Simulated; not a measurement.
## ZnCu: elastic-constant calculation (part 1 of 2)

ZnCu (Pm-3m, 2 atoms in the cell), computed with DFT, r2SCAN, all-electron LAPW, scalar-relativistic; elastic constants from stresses of strained cells, no spin polarisation.

The structure derives from an entry of the Crystallography Open Database. It belongs to a series of runs on one base structure; here: at 20 GPa. Figures and captions count atoms from 1; the log counts them from 0 in places.

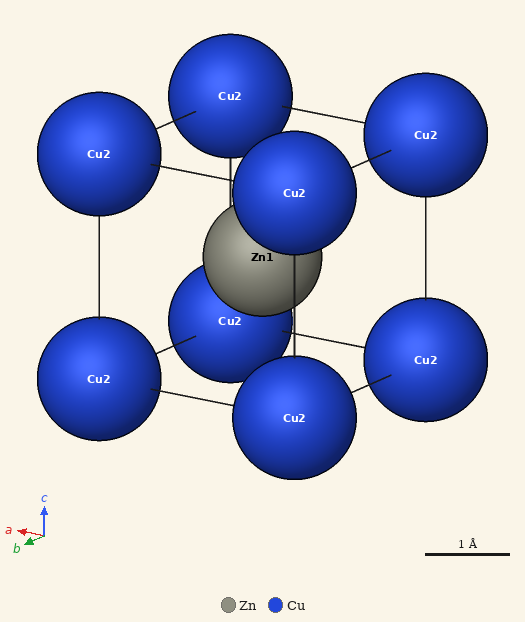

The structure as given in the input (spheres-only view of the cell of the calculation, seen at an oblique angle; atoms are numbered from 1 in the order of the input). An atom can appear more than once, as a periodic image.

**Input**
```yaml
crystal:
  lattice:
    - [2.81127353769, 0.0, 0.0]
    - [0.0, 2.81127353769, 0.0]
    - [0.0, 0.0, 2.81127353769]
  atoms:
    - { symbol: Zn, position: [0.5, 0.5, 0.5] }
    - { symbol: Cu, position: [0.0, 0.0, 0.0] }
kpoints:
  mp_grid: { grid: [14, 14, 14] }
scf:
  occupations: { method: fermi_dirac, width: 0.05 }
hamiltonian:
  xc: r2scan
  pseudopotentials: { kind: all_electron, lapw: { basis_error: 0.001 } }
elastic:
  mode: relaxed_ion
  stencil: four_point
  amplitude: 0.003
```

Command:
```bash
dft run input.yaml --threads 1 --pin off --max-ram 2560MiB --backend cpu --events-out ev --progress --plain --runs-dir out
```

**Output**
```
LAPW: plane waves up to 9.640 Å⁻¹, error target 1.0e-3 eV per atom; small_component_spin mean_spin; Cu in spheres of 1.181 Å, 19 of its electrons in bands, Dirac shells []; Zn in spheres of 1.180 Å, 20 of its electrons in bands, Dirac shells [] (how accurate: hamiltonian.pseudopotentials.lapw.basis_error, Limitations)
Engine: dft, aarch64-unknown-linux-gnu
Pseudopotentials: kind: all_electron
Pseudopotential: Zn, LAPW, valence charge 20, lapw/all_electron/scalar/gaussian/Zn, Koelling and Harmon's equation, gaussian nucleus
Pseudopotential: Cu, LAPW, valence charge 19, lapw/all_electron/scalar/gaussian/Cu, Koelling and Harmon's equation, gaussian nucleus
Functional definition: r2SCAN
  parameter k0 = 0.174
  parameter k1 = 0.065
  parameter a1 = 4.9479
  exchange = r2scan_x(k0 = k0, k1 = k1, a1 = a1)
  correlation = r2scan_c
Crystal: 2 atoms, lattice volume = 22.218 Å³
Basis set: ecut = 354.07497869255826 eV, 341 PW (Γ), exchange–correlation at level 3
Bands: 24, of which v1, the nominal top of the filled ones, is band 20 counted from 1 (19 counted from 0)
Symmetry: 48 space group operations
Space group: Pm-3m (ITA 221), of the structure as read, at distance tolerance 2.8e-5 Å
k-points: 120 of 2744
Non-local potential: Zn, projectors of the file, none
Non-local potential: Cu, projectors of the file, none
Initial density: superposition of atomic densities (chi_scale 0.1, normalization cell, long waves kept (reshape's long-wave potential 0.00 eV rms))
Initial wavefunctions: plane waves of lowest kinetic energy (no species holds an atomic orbital)
Functional: x = r2scan, c = r2scan; τ floored in thin density (d = 2e-4 eV/Å³)
iter 1 solved again at ethr=9.88e-4 eV; its pass at ethr=1.00e-1 eV (dr2=3.86e-1 eV) is discarded
SCF iter   1: F=—  HF=-93923.751419 eV  |F-HF|=—  |Δ(HF+E_count)|=         —  Δρ=4.88e-2  dr2=3.86e-1  dr2_τ=3.74e0  ethr=9.88e-4  ⟨swp⟩=2.2  Hψ=18158  notcnv=0
preconditioner: auto → none  [metal: Δε(μ)=0.019 eV  Ē_g=13.943 eV  σ=0.050 eV  W_gap=0.10  n_scr=6 (ndim 8)  ℏωp=37.8 eV  f_vac=0.000  D(μ)=0.53/eV (n_scr^D=0)  sad-step TF]
SCF iter   2: F=—  HF=-93924.359168 eV  |F-HF|=—  |Δ(HF+E_count)|=   6.08e-1  Δρ=3.12e-2  dr2=2.97e-1  dr2_τ=1.64e1  ethr=9.88e-4  ⟨swp⟩=3.0  Hψ=9599  notcnv=0
iter 3 solved again at ethr=6.33e-5 eV; its pass at ethr=7.62e-4 eV (dr2=2.47e-2 eV) is discarded
SCF iter   3: F=—  HF=-93923.111362 eV  |F-HF|=—  |Δ(HF+E_count)|=    1.25e0  Δρ=1.06e-2  dr2=2.47e-2  dr2_τ=9.94e-1  ethr=6.33e-5  ⟨swp⟩=2.0  Hψ=14561  notcnv=0
SCF iter   4: F=—  HF=-93923.099018 eV  |F-HF|=—  |Δ(HF+E_count)|=         —  Δρ=6.55e-3  dr2=5.45e-3  dr2_τ=3.02e-2  ethr=6.33e-5  ⟨swp⟩=3.0  Hψ=9139  notcnv=0
the basis was enlarged: its passes take 634.1 KiB over the memory plan, 1 of 1 planned eigensolver slots
SCF iter   5: F=—  HF=-93923.099842 eV  |F-HF|=—  |Δ(HF+E_count)|=   8.24e-4  Δρ=2.54e-3  dr2=1.38e-3  dr2_τ=9.77e-3  ethr=1.40e-5  ⟨swp⟩=2.8  Hψ=8345  notcnv=0
SCF iter   6: F=—  HF=-93923.098971 eV  |F-HF|=—  |Δ(HF+E_count)|=   8.71e-4  Δρ=5.37e-4  dr2=4.66e-5  dr2_τ=4.53e-4  ethr=3.54e-6  ⟨swp⟩=2.0  Hψ=7982  notcnv=0
SCF iter   7: F=—  HF=-93923.099111 eV  |F-HF|=—  |Δ(HF+E_count)|=   1.40e-4  Δρ=1.45e-4  dr2=7.19e-6  dr2_τ=2.07e-5  ethr=1.19e-7  ⟨swp⟩=3.0  Hψ=9095  notcnv=0
SCF iter   8: F=—  HF=-93923.099110 eV  |F-HF|=—  |Δ(HF+E_count)|=   1.13e-6  Δρ=6.89e-5  dr2=1.51e-6  dr2_τ=5.94e-6  ethr=1.84e-8  ⟨swp⟩=2.5  Hψ=8044  notcnv=0
SCF iter   9: F=—  HF=-93923.099109 eV  |F-HF|=—  |Δ(HF+E_count)|=   1.20e-6  Δρ=1.82e-5  dr2=9.62e-8  dr2_τ=3.81e-7  ethr=3.87e-9  ⟨swp⟩=2.0  Hψ=7984  notcnv=0
SCF iter  10: F=—  HF=-93923.099108 eV  |F-HF|=—  |Δ(HF+E_count)|=   9.03e-8  Δρ=1.70e-6  dr2=7.49e-10  dr2_τ=5.62e-9  ethr=2.47e-10  ⟨swp⟩=2.0  Hψ=7982  notcnv=0
SCF iter  11: F=—  HF=-93923.099108 eV  |F-HF|=—  |Δ(HF+E_count)|=   1.19e-9  Δρ=4.03e-8  dr2=3.41e-13  dr2_τ=1.21e-12  ethr=1.92e-12  ⟨swp⟩=2.2  Hψ=8034  notcnv=0
SCF iter  12: F=—  HF=-93923.099108 eV  |F-HF|=—  |Δ(HF+E_count)|=  7.28e-11  Δρ=2.93e-9  dr2=6.96e-16  dr2_τ=1.55e-13  ethr=1.66e-12 (applied; sched 1.00e-12)  ⟨swp⟩=2.0  Hψ=7982  notcnv=0
SCF iter  13: F=-93923.099108 eV  HF=-93923.099108 eV  |F-HF|=7.28e-11  |Δ(HF+E_count)|=  5.82e-11  Δρ=2.15e-9  dr2=4.06e-16  dr2_τ=8.53e-14  ethr=1.66e-12 (applied; sched 1.00e-12)  ⟨swp⟩=2.0  Hψ=7982  notcnv=0
SCF 1 converged in 13 iterations: F = -93923.099108 eV  dr2 = 4.06e-16
Initial density: handed on by an earlier stage of this run
Initial wavefunctions: those handed on with the density
iter 1 solved again at ethr=1.00e-12 eV; its pass at ethr=1.00e-1 eV (dr2=1.49e-13 eV) is discarded
SCF iter   1: F=—  HF=-93923.099108 eV  |F-HF|=—  |Δ(HF+E_count)|=         —  Δρ=2.27e-7  dr2=2.52e-12  dr2_τ=1.00e-12  ethr=2.06e-12 (applied; sched 1.00e-12)  ⟨swp⟩=4.7  Hψ=15018  notcnv=0
preconditioner: auto → none  [metal: Δε(μ)=0.100 eV  Ē_g=14.602 eV  σ=0.050 eV  W_gap=0.40  n_scr=6 (ndim 8)  ℏωp=37.8 eV  f_vac=0.000  D(μ)=0.35/eV (n_scr^D=0)]
SCF iter   2: F=—  HF=-93923.099108 eV  |F-HF|=—  |Δ(HF+E_count)|=   8.87e-7  Δρ=1.08e-7  dr2=5.88e-13  dr2_τ=3.16e-13  ethr=2.09e-12 (applied; sched 1.00e-12)  ⟨swp⟩=3.2  Hψ=9752  notcnv=0
SCF iter   3: F=—  HF=-93923.099108 eV  |F-HF|=—  |Δ(HF+E_count)|=  5.82e-11  Δρ=7.03e-8  dr2=2.03e-13  dr2_τ=6.51e-13  ethr=1.66e-12 (applied; sched 1.00e-12)  ⟨swp⟩=2.0  Hψ=7982  notcnv=0
SCF iter   4: F=—  HF=-93923.099108 eV  |F-HF|=—  |Δ(HF+E_count)|=  5.82e-11  Δρ=6.21e-8  dr2=1.67e-13  dr2_τ=1.06e-13  ethr=1.66e-12 (applied; sched 1.00e-12)  ⟨swp⟩=2.0  Hψ=7982  notcnv=0
SCF iter   5: F=-93923.099108 eV  HF=-93923.099108 eV  |F-HF|=1.46e-11  |Δ(HF+E_count)|=  7.28e-11  Δρ=4.15e-8  dr2=7.34e-14  dr2_τ=6.40e-14  ethr=1.66e-12 (applied; sched 1.00e-12)  ⟨swp⟩=2.0  Hψ=7982  notcnv=0
SCF 2 converged in 5 iterations: F = -93923.099108 eV  dr2 = 7.34e-14
Crystal: 2 atoms, lattice volume = 22.085 Å³
Basis set: ecut = 355.49839808379386 eV, 341 PW (Γ), exchange–correlation at level 3
Symmetry: 16 space group operations
k-points: 288 of 2744
Initial wavefunctions: plane waves of lowest kinetic energy (no species holds an atomic orbital; no wavefunctions were taken with the density)
iter 1 solved again at ethr=2.82e-8 eV; its pass at ethr=1.00e-1 eV (dr2=1.10e-5 eV) is discarded
SCF iter   1: F=—  HF=-93923.081934 eV  |F-HF|=—  |Δ(HF+E_count)|=         —  Δρ=2.16e-4  dr2=1.15e-5  dr2_τ=8.47e-7  ethr=2.82e-8  ⟨swp⟩=5.5  Hψ=61545  notcnv=0
preconditioner: auto → none  [metal: Δε(μ)=0.013 eV  Ē_g=14.667 eV  σ=0.050 eV  W_gap=0.07  n_scr=6 (ndim 8)  ℏωp=37.9 eV  f_vac=0.000  D(μ)=0.36/eV (n_scr^D=0)]
SCF iter   2: F=—  HF=-93923.081942 eV  |F-HF|=—  |Δ(HF+E_count)|=   7.51e-6  Δρ=1.01e-4  dr2=2.20e-6  dr2_τ=1.02e-4  ethr=2.82e-8  ⟨swp⟩=2.2  Hψ=19233  notcnv=0
SCF iter   3: F=—  HF=-93923.081938 eV  |F-HF|=—  |Δ(HF+E_count)|=   3.61e-6  Δρ=8.84e-5  dr2=1.94e-6  dr2_τ=1.35e-5  ethr=5.64e-9  ⟨swp⟩=3.0  Hψ=20450  notcnv=0
iter 4 solved again at ethr=3.95e-10 eV; its pass at ethr=4.97e-9 eV (dr2=1.54e-7 eV) is discarded
SCF iter   4: F=—  HF=-93923.081938 eV  |F-HF|=—  |Δ(HF+E_count)|=   9.90e-9  Δρ=3.10e-5  dr2=1.54e-7  dr2_τ=1.64e-6  ethr=3.95e-10  ⟨swp⟩=2.0  Hψ=33172  notcnv=0
SCF iter   5: F=—  HF=-93923.081938 eV  |F-HF|=—  |Δ(HF+E_count)|=   7.88e-8  Δρ=1.27e-5  dr2=2.35e-8  dr2_τ=5.08e-8  ethr=3.95e-10  ⟨swp⟩=2.6  Hψ=19369  notcnv=0
SCF iter   6: F=—  HF=-93923.081938 eV  |F-HF|=—  |Δ(HF+E_count)|=   8.77e-8  Δρ=1.96e-6  dr2=5.15e-10  dr2_τ=1.37e-9  ethr=6.02e-11  ⟨swp⟩=3.0  Hψ=20868  notcnv=0
SCF iter   7: F=—  HF=-93923.081938 eV  |F-HF|=—  |Δ(HF+E_count)|=   2.42e-9  Δρ=2.77e-7  dr2=7.59e-12  dr2_τ=1.91e-11  ethr=1.91e-12 (applied; sched 1.32e-12)  ⟨swp⟩=3.0  Hψ=21225  notcnv=0
SCF iter   8: F=—  HF=-93923.081938 eV  |F-HF|=—  |Δ(HF+E_count)|=  2.76e-10  Δρ=1.83e-8  dr2=3.82e-14  dr2_τ=1.38e-13  ethr=1.66e-12 (applied; sched 1.00e-12)  ⟨swp⟩=2.0  Hψ=19178  notcnv=0
SCF iter   9: F=-93923.081938 eV  HF=-93923.081938 eV  |F-HF|=4.37e-11  |Δ(HF+E_count)|=  1.46e-11  Δρ=2.29e-9  dr2=3.91e-16  dr2_τ=2.55e-15  ethr=1.66e-12 (applied; sched 1.00e-12)  ⟨swp⟩=2.0  Hψ=19178  notcnv=0
SCF 3 converged in 9 iterations: F = -93923.081938 eV  dr2 = 3.91e-16
Crystal: 2 atoms, lattice volume = 22.152 Å³
Basis set: ecut = 354.78490375885576 eV, 341 PW (Γ), exchange–correlation at level 3
iter 1 solved again at ethr=9.40e-9 eV; its pass at ethr=1.00e-1 eV (dr2=3.66e-6 eV) is discarded
SCF iter   1: F=—  HF=-93923.090696 eV  |F-HF|=—  |Δ(HF+E_count)|=         —  Δρ=1.08e-4  dr2=2.89e-6  dr2_τ=2.07e-7  ethr=9.40e-9  ⟨swp⟩=6.0  Hψ=63671  notcnv=0
preconditioner: auto → none  [metal: Δε(μ)=0.007 eV  Ē_g=14.639 eV  σ=0.050 eV  W_gap=0.03  n_scr=6 (ndim 8)  ℏωp=37.8 eV  f_vac=0.000  D(μ)=0.36/eV (n_scr^D=0)]
SCF iter   2: F=—  HF=-93923.090698 eV  |F-HF|=—  |Δ(HF+E_count)|=   2.52e-6  Δρ=5.02e-5  dr2=5.48e-7  dr2_τ=2.54e-5  ethr=7.42e-9  ⟨swp⟩=2.1  Hψ=19214  notcnv=0
SCF iter   3: F=—  HF=-93923.090697 eV  |F-HF|=—  |Δ(HF+E_count)|=   9.00e-7  Δρ=4.41e-5  dr2=4.86e-7  dr2_τ=3.39e-6  ethr=1.41e-9  ⟨swp⟩=3.0  Hψ=20462  notcnv=0
iter 4 solved again at ethr=9.91e-11 eV; its pass at ethr=1.25e-9 eV (dr2=3.86e-8 eV) is discarded
SCF iter   4: F=—  HF=-93923.090697 eV  |F-HF|=—  |Δ(HF+E_count)|=   1.09e-8  Δρ=1.54e-5  dr2=3.87e-8  dr2_τ=4.06e-7  ethr=9.91e-11  ⟨swp⟩=2.0  Hψ=33172  notcnv=0
SCF iter   5: F=—  HF=-93923.090697 eV  |F-HF|=—  |Δ(HF+E_count)|=   1.93e-8  Δρ=6.37e-6  dr2=5.94e-9  dr2_τ=1.25e-8  ethr=9.91e-11  ⟨swp⟩=2.6  Hψ=19365  notcnv=0
SCF iter   6: F=—  HF=-93923.090697 eV  |F-HF|=—  |Δ(HF+E_count)|=   2.26e-8  Δρ=9.83e-7  dr2=1.32e-10  dr2_τ=3.49e-10  ethr=1.52e-11  ⟨swp⟩=3.0  Hψ=20849  notcnv=0
SCF iter   7: F=—  HF=-93923.090697 eV  |F-HF|=—  |Δ(HF+E_count)|=  7.42e-10  Δρ=1.38e-7  dr2=1.91e-12  dr2_τ=4.75e-12  ethr=1.76e-12 (applied; sched 1.00e-12)  ⟨swp⟩=2.9  Hψ=19647  notcnv=0
SCF iter   8: F=-93923.090697 eV  HF=-93923.090697 eV  |F-HF|=4.37e-11  |Δ(HF+E_count)|=  1.46e-11  Δρ=9.70e-9  dr2=1.02e-14  dr2_τ=3.12e-14  ethr=1.66e-12 (applied; sched 1.00e-12)  ⟨swp⟩=2.0  Hψ=19178  notcnv=0
SCF 4 converged in 8 iterations: F = -93923.090697 eV  dr2 = 1.02e-14
Crystal: 2 atoms, lattice volume = 22.285 Å³
Basis set: ecut = 353.3685944020135 eV, 341 PW (Γ), exchange–correlation at level 3
iter 1 solved again at ethr=1.60e-8 eV; its pass at ethr=1.00e-1 eV (dr2=6.26e-6 eV) is discarded
SCF iter   1: F=—  HF=-93923.107170 eV  |F-HF|=—  |Δ(HF+E_count)|=         —  Δρ=1.07e-4  dr2=2.92e-6  dr2_τ=1.98e-7  ethr=1.60e-8  ⟨swp⟩=5.8  Hψ=62689  notcnv=0
preconditioner: auto → none  [metal: Δε(μ)=0.013 eV  Ē_g=14.583 eV  σ=0.050 eV  W_gap=0.06  n_scr=6 (ndim 8)  ℏωp=37.7 eV  f_vac=0.000  D(μ)=0.35/eV (n_scr^D=0)]
SCF iter   2: F=—  HF=-93923.107173 eV  |F-HF|=—  |Δ(HF+E_count)|=   2.42e-6  Δρ=5.01e-5  dr2=5.45e-7  dr2_τ=2.49e-5  ethr=7.48e-9  ⟨swp⟩=2.1  Hψ=19208  notcnv=0
SCF iter   3: F=—  HF=-93923.107172 eV  |F-HF|=—  |Δ(HF+E_count)|=   8.74e-7  Δρ=4.38e-5  dr2=4.89e-7  dr2_τ=3.42e-6  ethr=1.40e-9  ⟨swp⟩=3.0  Hψ=20453  notcnv=0
iter 4 solved again at ethr=9.96e-11 eV; its pass at ethr=1.25e-9 eV (dr2=3.89e-8 eV) is discarded
SCF iter   4: F=—  HF=-93923.107172 eV  |F-HF|=—  |Δ(HF+E_count)|=   2.33e-8  Δρ=1.53e-5  dr2=3.89e-8  dr2_τ=3.97e-7  ethr=9.96e-11  ⟨swp⟩=2.0  Hψ=33172  notcnv=0
SCF iter   5: F=—  HF=-93923.107172 eV  |F-HF|=—  |Δ(HF+E_count)|=   1.58e-8  Δρ=6.36e-6  dr2=6.06e-9  dr2_τ=1.20e-8  ethr=9.96e-11  ⟨swp⟩=2.6  Hψ=19352  notcnv=0
SCF iter   6: F=—  HF=-93923.107172 eV  |F-HF|=—  |Δ(HF+E_count)|=   1.99e-8  Δρ=9.82e-7  dr2=1.36e-10  dr2_τ=3.92e-10  ethr=1.56e-11  ⟨swp⟩=3.0  Hψ=20817  notcnv=0
SCF iter   7: F=—  HF=-93923.107172 eV  |F-HF|=—  |Δ(HF+E_count)|=  5.82e-11  Δρ=1.34e-7  dr2=1.87e-12  dr2_τ=4.18e-12  ethr=1.76e-12 (applied; sched 1.00e-12)  ⟨swp⟩=2.9  Hψ=19663  notcnv=0
SCF iter   8: F=-93923.107172 eV  HF=-93923.107172 eV  |F-HF|=0.00e0  |Δ(HF+E_count)|=  2.91e-11  Δρ=1.02e-8  dr2=1.20e-14  dr2_τ=5.43e-14  ethr=1.67e-12 (applied; sched 1.00e-12)  ⟨swp⟩=2.0  Hψ=19178  notcnv=0
SCF 5 converged in 8 iterations: F = -93923.107172 eV  dr2 = 1.20e-14
Crystal: 2 atoms, lattice volume = 22.352 Å³
Basis set: ecut = 352.66572271593134 eV, 341 PW (Γ), exchange–correlation at level 3
iter 1 solved again at ethr=4.17e-8 eV; its pass at ethr=1.00e-1 eV (dr2=1.63e-5 eV) is discarded
SCF iter   1: F=—  HF=-93923.114886 eV  |F-HF|=—  |Δ(HF+E_count)|=         —  Δρ=2.13e-4  dr2=1.17e-5  dr2_τ=7.74e-7  ethr=4.17e-8  ⟨swp⟩=5.4  Hψ=60657  notcnv=0
preconditioner: auto → none  [metal: Δε(μ)=0.026 eV  Ē_g=14.555 eV  σ=0.050 eV  W_gap=0.13  n_scr=6 (ndim 8)  ℏωp=37.7 eV  f_vac=0.000  D(μ)=0.35/eV (n_scr^D=0)]
SCF iter   2: F=—  HF=-93923.114892 eV  |F-HF|=—  |Δ(HF+E_count)|=   6.94e-6  Δρ=9.98e-5  dr2=2.17e-6  dr2_τ=9.86e-5  ethr=3.00e-8  ⟨swp⟩=2.1  Hψ=19204  notcnv=0
SCF iter   3: F=—  HF=-93923.114889 eV  |F-HF|=—  |Δ(HF+E_count)|=   3.48e-6  Δρ=8.72e-5  dr2=1.96e-6  dr2_τ=1.37e-5  ethr=5.56e-9  ⟨swp⟩=3.0  Hψ=20456  notcnv=0
iter 4 solved again at ethr=3.99e-10 eV; its pass at ethr=5.02e-9 eV (dr2=1.55e-7 eV) is discarded
SCF iter   4: F=—  HF=-93923.114889 eV  |F-HF|=—  |Δ(HF+E_count)|=   1.19e-7  Δρ=3.06e-5  dr2=1.56e-7  dr2_τ=1.57e-6  ethr=3.99e-10  ⟨swp⟩=2.0  Hψ=33172  notcnv=0
SCF iter   5: F=—  HF=-93923.114889 eV  |F-HF|=—  |Δ(HF+E_count)|=   6.21e-8  Δρ=1.27e-5  dr2=2.44e-8  dr2_τ=4.73e-8  ethr=3.99e-10  ⟨swp⟩=2.5  Hψ=19347  notcnv=0
SCF iter   6: F=—  HF=-93923.114889 eV  |F-HF|=—  |Δ(HF+E_count)|=   8.26e-8  Δρ=1.97e-6  dr2=5.54e-10  dr2_τ=1.62e-9  ethr=6.25e-11  ⟨swp⟩=3.0  Hψ=20807  notcnv=0
SCF iter   7: F=—  HF=-93923.114889 eV  |F-HF|=—  |Δ(HF+E_count)|=   1.09e-9  Δρ=2.70e-7  dr2=7.70e-12  dr2_τ=1.63e-11  ethr=1.92e-12 (applied; sched 1.42e-12)  ⟨swp⟩=3.0  Hψ=21334  notcnv=0
SCF iter   8: F=—  HF=-93923.114889 eV  |F-HF|=—  |Δ(HF+E_count)|=  5.82e-11  Δρ=1.96e-8  dr2=4.78e-14  dr2_τ=2.22e-13  ethr=1.67e-12 (applied; sched 1.00e-12)  ⟨swp⟩=2.0  Hψ=19178  notcnv=0
SCF iter   9: F=-93923.114889 eV  HF=-93923.114889 eV  |F-HF|=7.28e-11  |Δ(HF+E_count)|=  1.16e-10  Δρ=2.43e-9  dr2=4.74e-16  dr2_τ=1.87e-15  ethr=1.67e-12 (applied; sched 1.00e-12)  ⟨swp⟩=2.0  Hψ=19178  notcnv=0
SCF 6 converged in 9 iterations: F = -93923.114889 eV  dr2 = 4.74e-16
Basis set: ecut = 354.0771031583638 eV, 341 PW (Γ), exchange–correlation at level 3
Symmetry: 8 space group operations
k-points: 456 of 2744
iter 1 solved again at ethr=2.52e-8 eV; its pass at ethr=1.00e-1 eV (dr2=9.82e-6 eV) is discarded
```

Cost: the r2SCAN elastic-constant run behind this (2 atoms in its input) took 19 min of wall time on one thread of Arm Neoverse N1, with a peak memory of 1.5 GiB. The host was shared, so the time is rough. The program was a development build.
